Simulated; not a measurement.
# Cu_Ca in CaF₂: formation energy and charge states

Cu on a Ca site (Cu_Ca) in CaF₂ (Fm3̄m), in a supercell of 81 atoms. The energies are PBEsol results of an electronic-structure code. Formation energies are given with chemical potentials of the pure elements. For Ca that is the Ca-rich limit. Other conditions shift all charge states alike, by an amount that depends on the compounds of Cu too. The solid line is the lowest formation energy, dotted lines continue each charge state, and the slope is the charge.

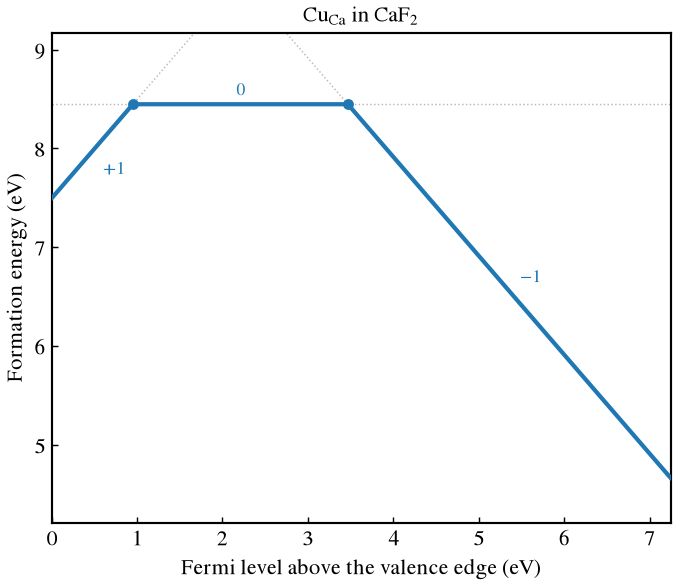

**Which charge state is the lowest with the Fermi level 5.8 eV above the valence edge, and what does the defect cost there?** −1, at 6.11 eV.

**Where is the level ε(0/−1)?** 3.47 eV above the valence edge, which is 3.78 eV below the conduction edge.

Charge states from +1 to −1 were run. The corrections for finite cell size reach 0.25 eV. PBEsol gives a gap of 7.25 eV, probably less than the measured one, and it can misplace deep levels by an eV or more. Cu is taken from the pure element. If one of its compounds is more stable under these conditions, the defect costs more, by the same amount in every charge state.

Unless a measurement is named, the values are calculated.

Wall times in the study that this comes from, which may hold more runs than are used here, all on 4 threads of Arm Neoverse V2, shared host:

| run | level | formula | atoms | charge | k-mesh | cutoff | runs | wall time |
| --- | --- | --- | --- | --- | --- | --- | --- | --- |
| relaxation of atoms | PBEsol | Ca26CuF54 | 81 | -1 | 1×1×1 | 420 eV | 1 | 1.8 min |
| relaxation of atoms | PBEsol, spin-polarised | Ca26CuF54 | 81 | 0 | 1×1×1 | 420 eV | 1 | 8.2 min |
| relaxation of atoms | PBEsol | Ca26CuF54 | 81 | +1 | 1×1×1 | 420 eV | 1 | 10 min |
| relaxation of atoms | PBEsol, spin-polarised | Ca26CuF54 | 81 | +1 | 1×1×1 | 420 eV | 1 | 7.7 min |
| relaxation of atoms | PBEsol | CaF2 | 81 | 0 | 1×1×1 | 420 eV | 1 | 22 s |
| SCF and bands | PBEsol | CaF2 | 3 | 0 | 9×9×9 | 420 eV | 2 | 0.82 to 0.84 s each |
| SCF, from a saved state | PBEsol | Ca26CuF54 | 81 | -1 | 2×2×2 | 420 eV | 1 | 2.1 min |
| SCF, from a saved state | PBEsol, spin-polarised | Ca26CuF54 | 81 | 0 | 2×2×2 | 420 eV | 3 | 6.5 to 8 min each |
| SCF and fields at the nuclei, from a saved state | PBEsol, spin-polarised | Ca26CuF54 | 81 | 0 | 2×2×2 | 420 eV | 1 | 3.8 min |
| SCF, from a saved state | PBEsol | Ca26CuF54 | 81 | +1 | 2×2×2 | 420 eV | 1 | 2.2 min |
| SCF and fields at the nuclei, from a saved state | PBEsol, spin-polarised | Ca26CuF54 | 81 | +1 | 2×2×2 | 420 eV | 1 | 4.6 min |
| SCF | PBEsol | CaF2 | 81 | 0 | 2×2×2 | 420 eV | 1 | 36 s |
| place-levels (post-processing) | PBEsol | Ca26CuF54 | 81 | 0 | – | – | 1 | 0.54 s |

Each time is that of one step. Some steps read the files of earlier runs, which need not all be listed here.
